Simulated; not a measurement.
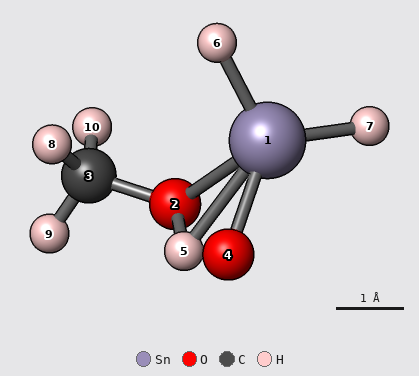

**Figure 1.** The structure (ball-and-stick view, seen at a tilt; atoms are numbered from 1 in the order of the input). Sticks mark near contacts.

Phonon calculation of CH₆O₂Sn

The run: phonon calculation of CH₆O₂Sn. Method and program: RKS PBE0-D4/def2-SVP.

Figures and captions count atoms from 1; the log counts them from 0 in places.

### Input
```yaml
crystal:
  periodic: [false, false, false]
  atoms:
    - {symbol: Sn, position_ang: [-0.748330, 0.029055, 1.585326]}
    - {symbol: O, position_ang: [-0.225290, 0.472803, -0.547580]}
    - {symbol: C, position_ang: [0.537008, -0.320069, -1.419321]}
    - {symbol: O, position_ang: [0.452898, 1.525312, 1.510328]}
    - {symbol: H, position_ang: [0.357669, 1.229933, 0.219829]}
    - {symbol: H, position_ang: [-0.176608, -1.557623, 1.909020]}
    - {symbol: H, position_ang: [-2.439275, 0.224691, 1.772404]}
    - {symbol: H, position_ang: [1.336867, -0.884882, -0.903026]}
    - {symbol: H, position_ang: [1.012676, 0.321710, -2.179336]}
    - {symbol: H, position_ang: [-0.107715, -1.040931, -1.947644]}
basis:
  gaussian: {orbitals: def2-SVP}
hamiltonian: {xc: pbe0, dispersion: d4}
phonons: {}
scf: {lower_state_search: off}
```

Machine: 4 threads of Arm Neoverse V2, 23 GiB of memory available, shared host.

Launched with:
```bash
dft run in.yaml --threads 4 --pin off --events-out ev --progress --plain --max-ram 9574MiB
```

### Output
```
Functional definition: PBE0
  name "PBE0"
  cite "Adamo & Barone, J. Chem. Phys. 110, 6158 (1999) doi:10.1063/1.478522"
  cite "Perdew, Burke & Ernzerhof, Phys. Rev. Lett. 77, 3865 (1996) doi:10.1103/PhysRevLett.77.3865"
  parent pbe
  parameter a = 0.25
  parameter kappa = 0.804
  parameter beta = 0.06672455060314922
  exchange = (1 - a)*pbe_x(kappa = kappa, mu = beta*pi^2/3) + a*exact_x
  correlation = pbe_c(beta = beta)
these checks for a lower state are left out or cut short: stability, starts, cluster_reference, orbital_swaps, neighbouring_geometries, increment
1146 factors; integrals over basis functions are off by at most 3.5e-4 eV
mean field evaluation 1: about -11039.3795 eV, gradient 6.6e1 eV
mean field evaluation 2: about -10895.7724 eV, gradient 2.0e2 eV
mean field evaluation 4: about -11047.7494 eV, gradient 2.0e1 eV
mean field evaluation 8: about -11048.5488 eV, gradient 4.9e-1 eV
mean field evaluation 16: about -11048.5929 eV, gradient 2.7e-5 eV
mean field -11048.59285018 eV, -406.0282982391 hartree, gradient 1.3e-6 eV, S^2 0.000000; 0 other end points of the search recorded, 0 dependent functions left out
the calculation of the forces begins
reference -11048.59288122 eV, -406.0282993797 hartree; 25, 25 occupied and 73, 73 virtual orbitals, 1146 factors
these checks for a lower state are left out or cut short: stability, starts, cluster_reference, orbital_swaps, neighbouring_geometries, increment
1146 factors; integrals over basis functions are off by at most 3.5e-4 eV
mean field -11048.59313800 eV, -406.0283088160 hartree, gradient 2.8e-6 eV, S^2 0.000000; 0 other end points of the search recorded, 0 dependent functions left out
[... from here on the field's lines of each further geometry are left out, up to the last ...]
the calculation of the forces begins
reference -11048.59284098 eV, -406.0282979010 hartree; 25, 25 occupied and 73, 73 virtual orbitals, 1146 factors
these checks for a lower state are left out or cut short: stability, starts, cluster_reference, orbital_swaps, neighbouring_geometries, increment
1146 factors; integrals over basis functions are off by at most 3.5e-4 eV
mean field -11048.59282121 eV, -406.0282971742 hartree, gradient 1.1e-6 eV, S^2 0.000000; 0 other end points of the search recorded, 0 dependent functions left out
the calculation of the forces begins
reference -11048.59285224 eV, -406.0282983147 hartree; 25, 25 occupied and 73, 73 virtual orbitals, 1146 factors
WARN: phonons: modes at or below zero, which the zero-point energy, F, S and C_V leave out: 1, the lowest at -1440.04 cm⁻¹. A minimum has none, and a first-order saddle one
Total energy: -11048.74197551 eV, -406.0337784938 hartree
Atom 0 at    -0.748330     0.029055     1.585326 Å, force     0.157706     0.140871    -0.681133 eV/Å
Atom 1 at    -0.225290     0.472803    -0.547580 Å, force    -0.160800    -0.163830     0.665971 eV/Å
Atom 2 at     0.537008    -0.320069    -1.419321 Å, force     0.006496     0.024393     0.025429 eV/Å
Atom 3 at     0.452898     1.525312     1.510328 Å, force    -0.059776    -0.233282    -0.996219 eV/Å
Atom 4 at     0.357669     1.229933     0.219829 Å, force     0.069087     0.241379     1.003378 eV/Å
Atom 5 at    -0.176608    -1.557623     1.909020 Å, force     0.000596     0.001709    -0.003264 eV/Å
Atom 6 at    -2.439275     0.224691     1.772404 Å, force    -0.000996    -0.001369    -0.001902 eV/Å
Atom 7 at     1.336867    -0.884882    -0.903026 Å, force    -0.003873    -0.000657     0.002096 eV/Å
Atom 8 at     1.012676     0.321710    -2.179336 Å, force    -0.001592     0.000661    -0.015312 eV/Å
Atom 9 at    -0.107715    -1.040931    -1.947644 Å, force    -0.006849    -0.009875     0.000957 eV/Å
Dipole moment:    -0.306531    -0.729918    -0.061661 e Å
Vibrations: -1440.04 115.29 142.94 187.84 321.77 361.54 452.76 533.54 598.04 704.21 744.83 1133.90 1167.88 1181.96 1320.61 1462.18 1471.96 1478.80 1859.87 1917.36 1934.20 3011.05 3101.30 3131.68 cm⁻¹, zero-point energy 1.756578 eV
Checks for a lower state left out: stability, starts, cluster_reference, orbital_swaps, neighbouring_geometries, increment
```

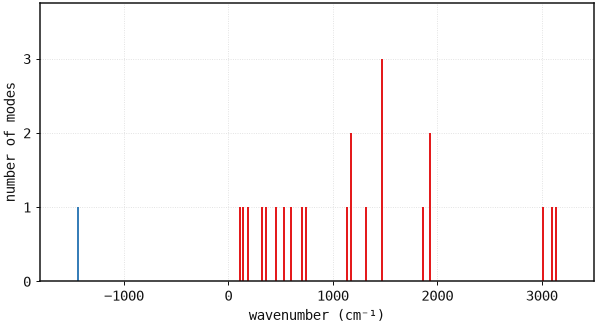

**Figure 2.** Harmonic vibrational wavenumbers from the force constants; neighbouring modes closer than 21 cm⁻¹ are counted in one stick, and imaginary ones are drawn at negative wavenumbers. 24 modes from 1440i to 3132 cm⁻¹, 1 imaginary beyond 8i (1440i cm⁻¹): a first-order saddle point, if the geometry is stationary.

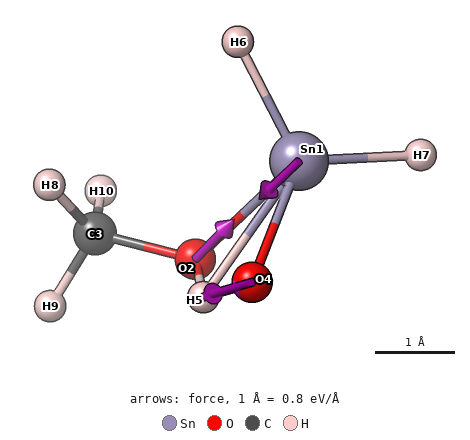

**Figure 3.** Forces on the atoms as pink arrows (ball-and-stick view, seen at a tilt; atoms are numbered from 1 in the order of the input); the smallest are left out. The largest act on H5 (1.03 eV/Å); O4 (1.02 eV/Å); Sn1 (0.71 eV/Å); O2 (0.70 eV/Å). The geometry is not a stationary point of this energy.

### Summary

```json
{"quantity": "outcome", "value": "converged"}
{"quantity": "total energy", "value": "−11048.7420 eV"}
{"quantity": "mean-field energy", "value": "−11048.5929 eV"}
{"quantity": "dispersion energy", "value": "−0.1491 eV"}
{"quantity": "largest force (length of the vector)", "value": "1.034 eV/Å"}
{"quantity": "dipole moment", "value": "3.81 D"}
{"quantity": "wall time", "value": "51 s (CPU time 3.1 min)"}
{"quantity": "peak memory", "value": "0.2 GiB"}
```
